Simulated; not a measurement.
**Run report: Ga$_{2}$S$_{3}$, single-point calculation**

System: Ga$_{2}$S$_{3}$ (Cc, 10 atoms in the cell).
Method: DFT r2SCAN, scalar-relativistic, plane waves, PAW, no spin polarisation.

The structure derives from an entry of the Crystallography Open Database. It belongs to a series of runs on one base structure; here: the database's cell and atoms. Figures and captions count atoms from 1; the log counts them from 0 in places.

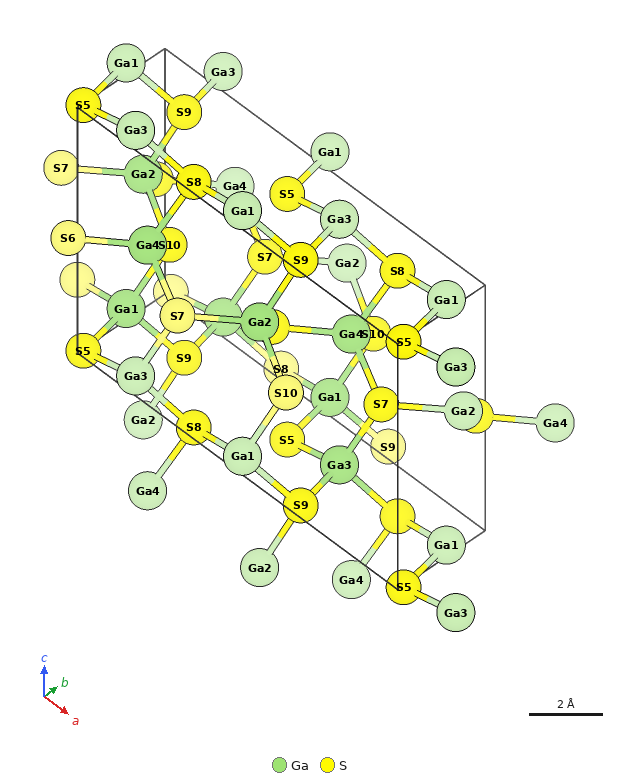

Fig. 1: The structure as given in the input (ball-and-stick view of the cell 2 times as large as that of the calculation, set on its symmetry axes, seen slightly off an axis; neighbours outside the cell are drawn fainter; atoms are numbered from 1 in the order of the input). An atom can appear more than once, as a periodic image.

## Input file
```yaml
crystal:
  lattice:
    - [5.5535, -3.1975, 0.0]
    - [5.5535, 3.1975, 0.0]
    - [-3.6339226554, 0.0, 6.0074160114]
  atoms:
    - { symbol: Ga, position: [0.63979, 0.44447, 0.12512] }
    - { symbol: Ga, position: [0.44447, 0.63979, 0.62512] }
    - { symbol: Ga, position: [0.2682, 0.13232, 0.11559] }
    - { symbol: Ga, position: [0.13232, 0.2682, 0.61559] }
    - { symbol: S, position: [0.9089, 0.0811, 0.9838] }
    - { symbol: S, position: [0.0811, 0.9089, 0.4838] }
    - { symbol: S, position: [0.4303, 0.2453, 0.4999] }
    - { symbol: S, position: [0.2453, 0.4303, 0.9999] }
    - { symbol: S, position: [0.5901, 0.7581, 0.0084] }
    - { symbol: S, position: [0.7581, 0.5901, 0.5084] }
basis:
  ecutwfc: 500
kpoints:
  mp_grid: { grid: [6, 6, 6] }
hamiltonian:
  xc: r2scan
scf:
  occupations: { method: gaussian, width: 0.02 }
output:
  forces: true
  stress: true
  eigenvalues: true
  populations: true
```

Machine: 2 threads of Arm Neoverse V1, 24 GiB of memory available, shared host.

Command:
```bash
dft run input.yaml --threads 2 --pin off --max-ram 5120MiB --backend cpu --events-out ev --progress --plain --runs-dir out
```

## Log
```
Engine: dft, aarch64-unknown-linux-gnu
Pseudopotentials: kind: paw
Pseudopotential: Ga, paw, valence charge 13, recommended cutoff 500 eV (meta_gga), Ga.paw
Pseudopotential: S, paw, valence charge 6, recommended cutoff 500 eV (meta_gga), S.paw
Functional definition: r2SCAN
  parameter k0 = 0.174
  parameter k1 = 0.065
  parameter a1 = 4.9479
  exchange = r2scan_x(k0 = k0, k1 = k1, a1 = a1)
  correlation = r2scan_c
Crystal: 10 atoms, lattice volume = 213.351 Å³
Basis set: ecut = 500 eV, 5403 PW (Γ), exchange–correlation on 192×192×216 points (64 copies of the dense FFT grid, shifted against one another)
Bands: 54, of which v1, the nominal top of the filled ones, is band 44 counted from 1 (43 counted from 0)
Symmetry: 2 space group operations
Space group: Cc (ITA 9), of the structure as read, at distance tolerance 6.0e-5 Å
k-points: 68 of 216 (time reversal used)
Non-local potential: Ga, projectors of the file, l = 0: 2, l = 1: 2, l = 2: 3, l = 3: 1
Non-local potential: S, projectors of the file, l = 0: 2, l = 1: 2, l = 2: 2
PAW form: soft (Blöchl's): semilocal exchange-correlation on the pseudo side does not see the compensation charge
PAW frozen core: Ga, regenerated for the run's functional (the file was generated under x = pbe(κ = 0.804, μ = 0.2195149727645171), c = pbe(β = 0.06672455060314922))
PAW frozen core: S, regenerated for the run's functional (the file was generated under x = pbe(κ = 0.804, μ = 0.2195149727645171), c = pbe(β = 0.06672455060314922))
PAW one-centre angular grid: Ga, 590 points (default); XC on 160 Gauss nodes
PAW one-centre angular grid: S, 302 points (default); XC on 160 Gauss nodes
Initial density: superposition of atomic densities (neutral atoms: chi_scale 0, normalization atom), corrected by the library's trained network
Initial wavefunctions: pseudopotential atomic-orbital guess
Functional: x = r2scan, c = r2scan; τ floored in thin density (d = 2e-4 eV/Å³)
SCF iter   1: F=—  HF=-20604.027818 eV  |F-HF|=—  |Δ(HF+E_count)|=         —  Δρ=8.63e-3  dr2=6.81e-2  dr2_τ=5.98e-2  ethr=1.77e-3  ⟨swp⟩=6.9  Hψ=15146  notcnv=0  defer=8
preconditioner: auto → Resta (q_TF=auto, 2.354 Å⁻¹)  ε∞=3.6  [insulator: Δε(μ)=2.358 eV  Ē_g=14.727 eV  σ=0.020 eV  W_gap=1.00  n_scr=52 (ndim 8)  ℏωp=23.8 eV  f_vac=0.021  D(μ)=0.00/eV (n_scr^D=0)  ε∞_Penn≈3.6]
SCF iter   2: F=—  HF=-20604.077840 eV  |F-HF|=—  |Δ(HF+E_count)|=   5.00e-2  Δρ=3.20e-3  dr2=1.52e-2  dr2_τ=4.60e-4  ethr=7.74e-5  ⟨swp⟩=3.0  Hψ=7837  notcnv=0  defer=373
SCF iter   3: F=—  HF=-20604.076117 eV  |F-HF|=—  |Δ(HF+E_count)|=   1.72e-3  Δρ=2.25e-3  dr2=5.79e-3  dr2_τ=4.67e-5  ethr=1.73e-5  ⟨swp⟩=2.0  Hψ=6598  notcnv=0  defer=373
SCF iter   4: F=—  HF=-20604.076235 eV  |F-HF|=—  |Δ(HF+E_count)|=   1.18e-4  Δρ=4.97e-4  dr2=3.40e-4  dr2_τ=1.20e-5  ethr=6.57e-6  ⟨swp⟩=2.9  Hψ=4975  notcnv=0  defer=373
SCF iter   5: F=—  HF=-20604.076282 eV  |F-HF|=—  |Δ(HF+E_count)|=   4.68e-5  Δρ=9.37e-5  dr2=1.69e-5  dr2_τ=3.68e-7  ethr=3.86e-7  ⟨swp⟩=2.5  Hψ=4841  notcnv=0  defer=373
SCF iter   6: F=—  HF=-20604.076231 eV  |F-HF|=—  |Δ(HF+E_count)|=   5.08e-5  Δρ=1.53e-5  dr2=7.25e-7  dr2_τ=2.23e-8  ethr=1.92e-8  ⟨swp⟩=2.7  Hψ=5931  notcnv=0  defer=373
SCF iter   7: F=-20604.076232 eV  HF=-20604.076232 eV  |F-HF|=5.24e-8  |Δ(HF+E_count)|=   4.90e-7  Δρ=4.68e-6  dr2=6.03e-8  dr2_τ=3.72e-9  ethr=1.14e-10  ⟨swp⟩=10.6  Hψ=18072  notcnv=0
SCF 1 converged in 7 iterations: F = -20604.076232 eV  dr2 = 6.03e-8
  greatest PAW one-centre occupation: 0.994 electrons in one spin orbital (limit 2), on the Ga atom at site 1 (counted from 0), in its partial waves of l = 2
SCF converged after 7 iterations
Free energy (F): -20604.076232 eV
Harris-Foulkes:  -20604.076232 eV  (|F-HF|=5.24e-8)
Internal energy: -20604.076232 eV  (E = F + TS)
E sigma→0 (E₀):  -20604.076232 eV
Fermi energy:    6.699391 eV
--- Per-component energies (eV) ---
  E_band       = -399.957120
  E_kinetic    = 1099.537723
  E_local      = -10071.770799  (includes V_loc(G=0)·N_el)
  E_nonlocal   = 1888.291512
  E_hartree    = 4598.006680
  E_xc         = -797.163114
  E_vxc        = -801.028069  (∫ρ·V_xc dr)
  E_paw        = -11683.815502  (= ΣΔE_a)
  E_vpaw       = -1749.738430  (= ΣTr[D̂ρ^β])
  E_aug_tail   = -0.000158  (compensation charges beyond the density's cutoff)
  E_vtau       = 38.728676  (kinetic-family band-sum trace: ∫τ·v_τ [+ j·A + Jᵃ·Aᵃ] dr)
  E_ewald      = -5633.891695
  E_core_change = -3.270880  (= ΣΔE_core)
  E_smearing   = -0.000000  (= −TS)
  E_closure    = 0.000000  (closes the sum)
  Σ components = -20604.076232   (vs F -20604.076232, Δ=0.00e0)
--- Forces (eV/Å), atoms counted from 1 ---
  atom   1  Ga    -0.00355365     0.05026283    -0.00763905
  atom   2  Ga    -0.00355365    -0.05026283    -0.00763905
  atom   3  Ga     0.00939259     0.01722150    -0.01493041
  atom   4  Ga     0.00939259    -0.01722150    -0.01493041
  atom   5  S      0.02498979    -0.04274780    -0.01492772
  atom   6  S      0.02498979     0.04274780    -0.01492772
  atom   7  S     -0.00374449     0.01364387     0.02268753
  atom   8  S     -0.00374449    -0.01364387     0.02268753
  atom   9  S     -0.02707882    -0.01027810     0.01479614
  atom  10  S     -0.02707882     0.01027810     0.01479614
  max |Σ_I F_I| component: 2.70e-5 eV/Å
--- Stress (GPa, compression-positive) ---
        0.953140       0.000000       0.056757
        0.000000       1.159200       0.000000
        0.056757       0.000000       1.240111
  P = ⅓ Tr σ = 1.1175 GPa (11.175 kbar)
--- Band table (eV; the first three rows and the last of 68) ---
  k-point 0: bands = ["-10.0500", "-10.0209", "-10.0177", "-9.9668", "-9.9118", "-9.7247", "-9.7205", "-9.7121", "-9.6963", "-9.6940", "-9.6767", "-9.6567", "-9.6133", "-9.6029", "-9.6017", "-9.6008", "-9.5992", "-9.5920", "-9.5835", "-9.5832", "-9.2542", "-7.3721", "-7.1704", "-7.1614", "-6.5282", "-6.4208", "-1.7676", "-1.6880", "-1.5811", "0.8316", "1.0455", "1.0659", "1.6708", "1.8535", "1.8571", "2.6728", "2.8217", "3.3089", "3.8565", "4.1042", "4.4250", "4.8061", "4.9491", "5.5032", "7.8956", "8.3160", "9.0691", "9.3428", "10.1084", "10.5910", "11.1326", "11.4477", "11.5692", "11.8431"]
  k-point 1: bands = ["-10.0442", "-10.0227", "-10.0182", "-9.9693", "-9.9087", "-9.7617", "-9.7238", "-9.7115", "-9.6983", "-9.6950", "-9.6739", "-9.6575", "-9.6142", "-9.6041", "-9.6024", "-9.5997", "-9.5982", "-9.5918", "-9.5840", "-9.5813", "-9.1349", "-7.5543", "-7.1730", "-7.1648", "-6.5017", "-6.4239", "-1.7051", "-1.6441", "-1.2880", "0.6879", "1.1342", "1.3057", "1.3202", "1.8978", "2.1293", "2.2844", "2.6444", "3.2757", "3.8563", "4.1015", "4.4298", "4.6348", "4.9082", "5.3003", "8.3124", "8.3658", "9.2372", "9.3580", "9.6519", "11.1157", "11.2577", "11.2728", "11.7151", "12.0492"]
  k-point 2: bands = ["-10.0325", "-10.0264", "-10.0142", "-9.9783", "-9.8978", "-9.8269", "-9.7214", "-9.7118", "-9.7015", "-9.6975", "-9.6688", "-9.6600", "-9.6146", "-9.6091", "-9.5998", "-9.5984", "-9.5950", "-9.5930", "-9.5835", "-9.5794", "-8.8400", "-7.9685", "-7.1775", "-7.1723", "-6.4656", "-6.4321", "-1.5603", "-1.5238", "-0.5645", "0.6090", "0.8641", "1.0734", "1.6406", "1.8926", "1.9530", "2.2866", "2.6314", "2.7406", "3.6910", "4.0983", "4.2959", "4.4107", "4.8304", "5.0652", "8.6149", "8.8997", "9.2280", "9.7226", "9.9055", "10.3950", "11.2091", "11.6886", "11.7521", "12.0857"]
  k-point 67: bands = ["-10.0380", "-10.0380", "-9.9772", "-9.9772", "-9.8959", "-9.8959", "-9.7060", "-9.7060", "-9.6889", "-9.6889", "-9.6709", "-9.6709", "-9.6154", "-9.6154", "-9.6058", "-9.6058", "-9.5882", "-9.5882", "-9.5800", "-9.5800", "-8.2829", "-8.2829", "-7.2904", "-7.2904", "-6.5671", "-6.5671", "-1.5725", "-1.5725", "-0.0990", "-0.0990", "1.1105", "1.1105", "2.1322", "2.1322", "2.5111", "2.5111", "3.0870", "3.0870", "3.6472", "3.6472", "3.9944", "3.9944", "4.9048", "4.9048", "8.4674", "8.4674", "9.2947", "9.2947", "9.9549", "9.9549", "10.7218", "10.7218", "11.1754", "11.1754"]
--- Löwdin populations: 10 sites ---
  site symbol       q [e]
     0     Ga     12.6499
     1     Ga     12.6499
     2     Ga     12.6388
     3     Ga     12.6388
     4      S      6.2411
     5      S      6.2411
     6      S      6.1310
     7      S      6.1310
     8      S      6.1296
     9      S      6.1296
  spilling = 0.004762 (of n_electrons = 88.000000)
```

## File populations.tsv
```
# site	symbol	l	j	q
# orbitals = lowdin
# n_electrons = 88.000000
# spilling = 0.004762
0	Ga	0_4S	-	0.990537
0	Ga	1_4P	-	1.670752
0	Ga	2_3D	-	9.988600
1	Ga	0_4S	-	0.990537
1	Ga	1_4P	-	1.670752
1	Ga	2_3D	-	9.988600
2	Ga	0_4S	-	0.990636
2	Ga	1_4P	-	1.659410
2	Ga	2_3D	-	9.988782
3	Ga	0_4S	-	0.990636
3	Ga	1_4P	-	1.659410
3	Ga	2_3D	-	9.988782
4	S	0_3S	-	1.651399
4	S	1_3P	-	4.589697
5	S	0_3S	-	1.651399
5	S	1_3P	-	4.589697
6	S	0_3S	-	1.607658
6	S	1_3P	-	4.523366
7	S	0_3S	-	1.607658
7	S	1_3P	-	4.523366
8	S	0_3S	-	1.610069
8	S	1_3P	-	4.519547
9	S	0_3S	-	1.610069
9	S	1_3P	-	4.519547
```

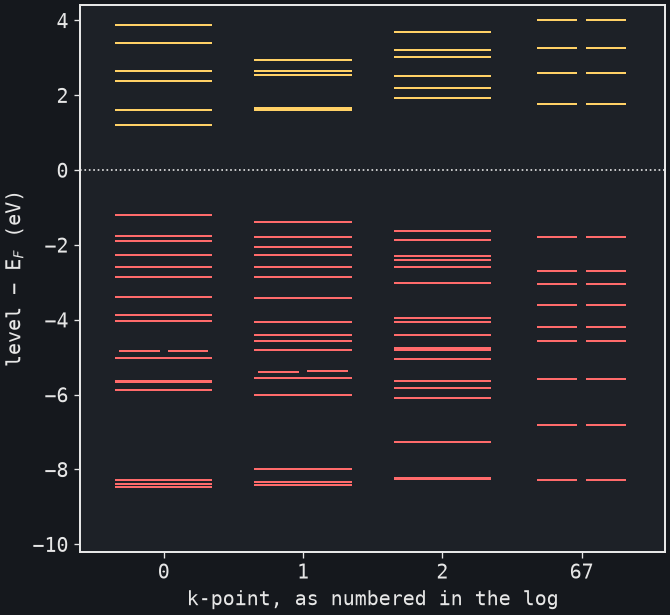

Fig. 2: Kohn–Sham levels near the Fermi level (dotted) at the few k-points that the log prints; levels within 0.02 eV of each other stand side by side. Among these points the highest filled and lowest empty levels are 2.39 eV apart, which is the gap on the mesh.

## Summary

| quantity | value |
| --- | --- |
| outcome | converged |
| space group (tolerance 0.01 Å) | Cc (9) |
| electrons treated | 88 |
| free energy | −20604.0762 eV |
| Fermi energy | 6.699 eV |
| gap on the k-point mesh | 2.39 eV |
| pressure | 1.12 GPa |
| largest force (length of the vector) | 0.052 eV/Å |
| wall time | 1.8 min (CPU time 3.6 min) |
| peak memory | 1.3 GiB |
